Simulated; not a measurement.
# Run report: BiSb, single-point calculation

- system: BiSb (R3m, 2 atoms in the cell)
- method: DFT, PBE, plane waves, PAW, no spin polarisation

The structure derives from a Materials Project entry.

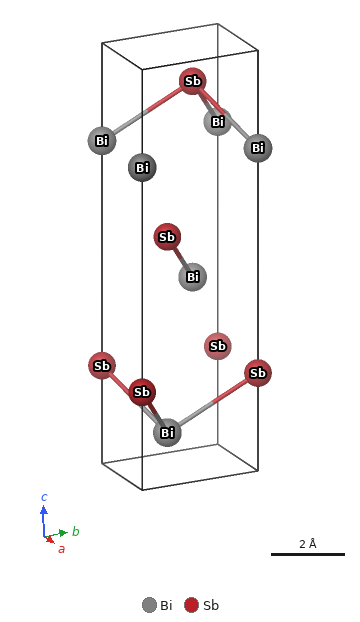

Figure 1. The input geometry (ball-and-stick view of the cell 3 times as large as that of the calculation, set on its symmetry axes, seen slightly off an axis). An atom can appear more than once, as a periodic image. Near neighbours in the periodic cell (some may lie outside the picture): Bi has 3 Sb at 3.02 Å; Sb has 3 Bi at 3.02 Å.

### Input file
```yaml
crystal:
  lattice:
    - [2.238450082933, 1.292369757949, 3.932096829598]
    - [-2.238450082933, 1.292369757949, 3.932096829598]
    - [-4.022705686667e-18, -2.584739515897, 3.932096829598]
  atoms:
    - { symbol: Bi, position: [0.2327755759276, 0.2327755759276, 0.2327755759276] }
    - { symbol: Sb, position: [0.7672230740724, 0.7672230740724, 0.7672230740724] }
basis:
  ecutwfc: 420
  ecutrho_ratio: 4
kpoints:
  mp_grid: { grid: [3, 3, 3] }
hamiltonian:
  xc: pbe
scf:
  occupations: { method: gaussian, width: 0.05 }
output:
  forces: true
  stress: true
```

Run on 4 threads of Arm Neoverse V1, 24 GiB of memory available, shared host.

Launch command:
```bash
dft run input.yaml --threads 4 --pin off --max-ram 8192MiB --backend cpu --events-out ev --progress --plain --runs-dir out
```

### What the program printed
```
Engine: dft, aarch64-unknown-linux-gnu
Pseudopotentials: kind: paw
Pseudopotential: Bi, paw, valence charge 15, recommended cutoff 420 eV (normal), Bi.paw
Pseudopotential: Sb, paw, valence charge 15, recommended cutoff 420 eV (normal), Sb.paw
Functional definition: PBE
  parameter kappa = 0.804
  parameter beta = 0.06672455060314922
  exchange = pbe_x(kappa = kappa, mu = beta*pi^2/3)
  correlation = pbe_c(beta = beta)
Crystal: 2 atoms, lattice volume = 68.251 Å³
Basis set: ecut = 420 eV, 1321 PW (Γ), exchange–correlation on 64×64×64 points (8 copies of the dense FFT grid, shifted against one another)
Bands: 19, of which v1, the nominal top of the filled ones, is band 15 counted from 1 (14 counted from 0)
Symmetry: 6 space group operations
Space group: R3m (ITA 160), of the structure as read, at distance tolerance 4.1e-5 Å
k-points: 6 of 27 (time reversal used)
Non-local potential: Bi, projectors of the file, l = 0: 2, l = 1: 2, l = 2: 2, l = 3: 2
Non-local potential: Sb, projectors of the file, l = 0: 2, l = 1: 2, l = 2: 2, l = 3: 2
PAW form: soft (Blöchl's): semilocal exchange-correlation on the pseudo side does not see the compensation charge
PAW one-centre angular grid: Bi, 590 points (default); XC on 64 Gauss nodes
PAW one-centre angular grid: Sb, 590 points (default); XC on 64 Gauss nodes
Initial density: superposition of atomic densities (neutral atoms: chi_scale 0, normalization atom), corrected by the library's trained network
Initial wavefunctions: pseudopotential atomic-orbital guess
Functional: x = pbe(κ = 0.804, μ = 0.2195149727645171), c = pbe(β = 0.06672455060314922)
SCF iter   1: F=—  HF=-18881.202696 eV  |F-HF|=—  |Δ(HF+E_count)|=         —  Δρ=2.48e-3  dr2=9.36e-3  ethr=1.77e-3  ⟨swp⟩=7.2  Hψ=610  notcnv=0
preconditioner: auto → none  [insulator: Δε(μ)=1.462 eV  Ē_g=8.689 eV  σ=0.050 eV  W_gap=1.00  n_scr=14 (ndim 8)  ℏωp=14.2 eV  f_vac=0.005  D(μ)=0.00/eV (n_scr^D=0)  ε∞_Penn≈3.7]
SCF iter   2: F=—  HF=-18881.197767 eV  |F-HF|=—  |Δ(HF+E_count)|=   4.93e-3  Δρ=1.24e-3  dr2=1.07e-3  ethr=3.12e-5  ⟨swp⟩=2.0  Hψ=274  notcnv=0
SCF iter   3: F=—  HF=-18881.197634 eV  |F-HF|=—  |Δ(HF+E_count)|=   1.33e-4  Δρ=4.69e-4  dr2=1.76e-4  ethr=3.55e-6  ⟨swp⟩=2.5  Hψ=205  notcnv=0
SCF iter   4: F=—  HF=-18881.197643 eV  |F-HF|=—  |Δ(HF+E_count)|=   9.14e-6  Δρ=8.44e-5  dr2=3.18e-6  ethr=5.87e-7  ⟨swp⟩=2.0  Hψ=134  notcnv=0
SCF iter   5: F=—  HF=-18881.197661 eV  |F-HF|=—  |Δ(HF+E_count)|=   1.75e-5  Δρ=3.27e-5  dr2=7.19e-7  ethr=1.06e-8  ⟨swp⟩=2.0  Hψ=174  notcnv=0
SCF iter   6: F=-18881.197661 eV  HF=-18881.197661 eV  |F-HF|=6.72e-8  |Δ(HF+E_count)|=   1.59e-7  Δρ=9.41e-6  dr2=2.96e-8  ethr=3.33e-10  ⟨swp⟩=4.0  Hψ=516  notcnv=0
SCF 1 converged in 6 iterations: F = -18881.197661 eV  dr2 = 2.96e-8
  greatest PAW one-centre occupation: 0.996 electrons in one spin orbital (limit 2), on the Sb atom at site 1 (counted from 0), in its partial waves of l = 2
SCF converged after 6 iterations
Free energy (F): -18881.197661 eV
Harris-Foulkes:  -18881.197661 eV  (|F-HF|=6.72e-8)
Internal energy: -18881.197661 eV  (E = F + TS)
E sigma→0 (E₀):  -18881.197661 eV
Fermi energy:    9.118487 eV
--- Per-component energies (eV) ---
  E_band       = -294.486664
  E_kinetic    = 508.383086
  E_local      = -3230.698152  (includes V_loc(G=0)·N_el)
  E_nonlocal   = 921.879548
  E_hartree    = 1263.124536
  E_xc         = -289.394455
  E_vxc        = -240.010750  (∫ρ·V_xc dr)
  E_paw        = -15238.337102  (= ΣΔE_a)
  E_vpaw       = -780.293594  (= ΣTr[D̂ρ^β])
  E_aug_tail   = -0.000432  (compensation charges beyond the density's cutoff)
  E_ewald      = -2816.154690
  E_smearing   = -0.000000  (= −TS)
  E_closure    = -0.000000  (closes the sum)
  Σ components = -18881.197661   (vs F -18881.197661, Δ=0.00e0)
--- Forces (eV/Å), atoms counted from 1 ---
  atom   1  Bi    -0.00000000    -0.00000000    -0.10247669
  atom   2  Sb     0.00000000     0.00000000     0.10247658
  max |Σ_I F_I| component: 1.16e-7 eV/Å
--- Stress (GPa, compression-positive) ---
        0.996262      -0.000000      -0.000000
       -0.000000       0.996262      -0.000000
       -0.000000      -0.000000      -0.752939
  P = ⅓ Tr σ = 0.4132 GPa (4.132 kbar)
```

### Summary

| quantity | value |
| --- | --- |
| outcome | converged |
| space group (tolerance 0.01 Å) | R3m (160) |
| electrons treated | 30 |
| free energy | −18881.1977 eV |
| Fermi energy | 9.118 eV |
| pressure | 0.41 GPa |
| largest force (length of the vector) | 0.102 eV/Å |
| peak memory | 0.33 GiB |

### Notes

Settings chosen away from the usual ones: kpoints.mp_grid.grid = [3, 3, 3]. These settings are looser than, or depart from, a standard set-up, so the numbers are not reference values for this system. Spin–orbit coupling is left out, which matters for Bi.

Time and hardware: the run behind this (2 atoms in its input) needed 0.45 s (wall time) on 4 threads of Arm Neoverse V1. The machine was shared with other jobs. The program was a development build.
